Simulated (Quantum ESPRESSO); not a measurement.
Consider DyAlO3 (Pm-3m).

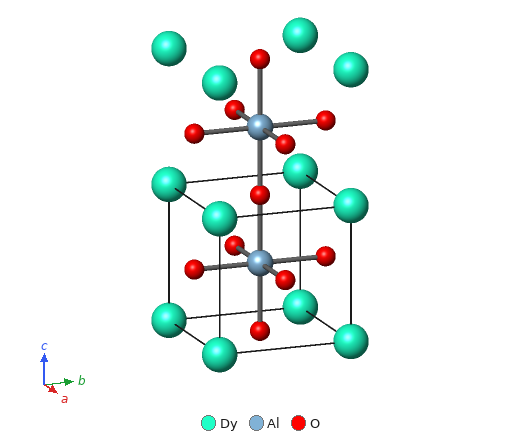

The structure (dysprosium teal, aluminium light blue, oxygen red). 1×1×2 cells are drawn. Some periodic images of atoms are drawn too.

```xyz
5
Lattice="3.7112 0.0000 0.0000 0.0000 3.7112 0.0000 0.0000 0.0000 3.7112" Properties=species:S:1:pos:R:3 pbc="T T T"
Dy    0.0000    0.0000    0.0000
Al    1.8556    1.8556    1.8556
O     0.0000    1.8556    1.8556
O     1.8556    0.0000    1.8556
O     1.8556    1.8556    0.0000
```

Absorber: atom 3, with 2 Al at 1.86 Å (linear, site symmetry 4/mmm). Method: Quantum ESPRESSO XSpectra, LDA, full core hole (charged cell), 10-atom cell with 5.2 Å between holes, 6×6×6 k points, dipole transitions, Lorentzian half width 0.3 eV up to 4 eV, rising linearly to 2.5 eV at 25 eV (counted from xe0, 1.3 eV below the zero used here), without spin-orbit coupling.

Q: What does the O K edge look like?

Main maxima up to 24 eV above the zero (height): 2.8 eV (1.95), 10.0 eV (1.98) and 18.7 eV (0.65). A K edge sees empty p states on the absorber. The total-energy difference plus the lowest empty eigenvalue puts the zero at 534.92 eV. One term is added: -8.83 eV, since the hole is spin-paired here and a spin-polarised one costs that much less in the free atom (computed apart). The photon energy is then 526.09 eV. The functional and the charged cell's background leave an error in such absolute values: in the free atom LDA prices this hole 4.1 eV below PBE (computed apart), and PBE is itself good to a few eV.

The O K spectrum (energy from the lowest empty level; intensity scaled to a mean of 1 over the first 20 eV; the points at xe0, where the cut of filled states can leave a spike, are interpolated):

```
E (eV)  intensity
  -2.0       0.03
  -0.5       0.07
   1.0       0.42
   2.5       1.75
   4.0       0.83
   5.5       0.53
   7.0       1.19
   8.5       1.44
  10.0       1.97
  11.5       1.48
  13.0       0.98
  14.5       0.73
  16.0       0.61
  17.5       0.63
  19.0       0.65
  20.5       0.61
  22.0       0.57
  23.5       0.59
  25.0       0.63
  26.5       0.62
  28.0       0.59
  29.5       0.57
  31.0       0.56
```

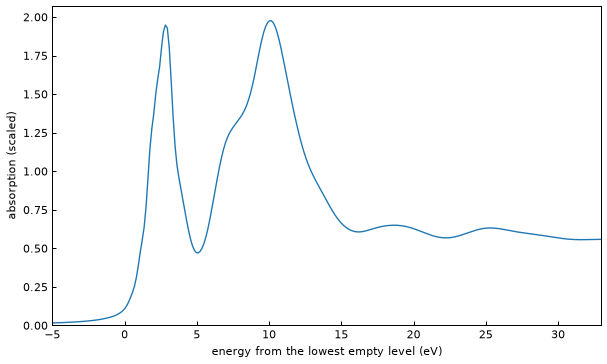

The O K edge.

The run has no spin polarisation, although Dy can carry a moment. Lanthanide 4f electrons are frozen in the core. The holes are only 5.2 Å apart, so the shape is probably not converged with cell size; no larger cell was run here. The structure is a computed Materials Project entry and may be a hypothetical form.

Wall times of the underlying runs (LDA, DyAlO3, cutoff 50 Ry), on shared hosts:

| program | run | atoms | k-mesh | core hole | hardware | wall time |
| --- | --- | --- | --- | --- | --- | --- |
| Quantum ESPRESSO's pw.x | SCF | 5 | 7×7×7 | – | 4 MPI ranks of Intel Xeon Platinum 8488C (Sapphire Rapids) | 12 s |
| Quantum ESPRESSO's pw.x | SCF | 10 | 5×5×5 | FCH | 4 MPI ranks of Intel Xeon Platinum 8488C (Sapphire Rapids) | 27 s |
| Quantum ESPRESSO's xspectra.x | a stored spectrum broadened anew | 10 | 6×6×6 | FCH | 1 thread of Intel Xeon Platinum 8488C (Sapphire Rapids) | 5.3 s |

Each time is that of one step. Some steps read the files of earlier runs, which need not all be listed here.

[Banner, clock and machine lines of the logs are left out without a mark of their own.]

[Logs are printed without paths, hosts, clocks, repeated set-up lines and the standing remarks that a program may print on its own settings, such as how far it seeks lower states.]

[Hosts, paths, dates, database ids (printed as entryN), source tags and the programs' standing remarks are cut or masked in the printed files.]

[Lists of maxima count a maximum above −3 eV only where it reaches 4 % of the highest in the window and stands out from its surroundings by 2 % of it (1.5 % where it reaches 55 %); shoulders and weaker maxima are passed over, and of the rest the first, up to two pre-edge ones and the few strongest are named.]

[This study's Quantum ESPRESSO runs used version 7.5.]
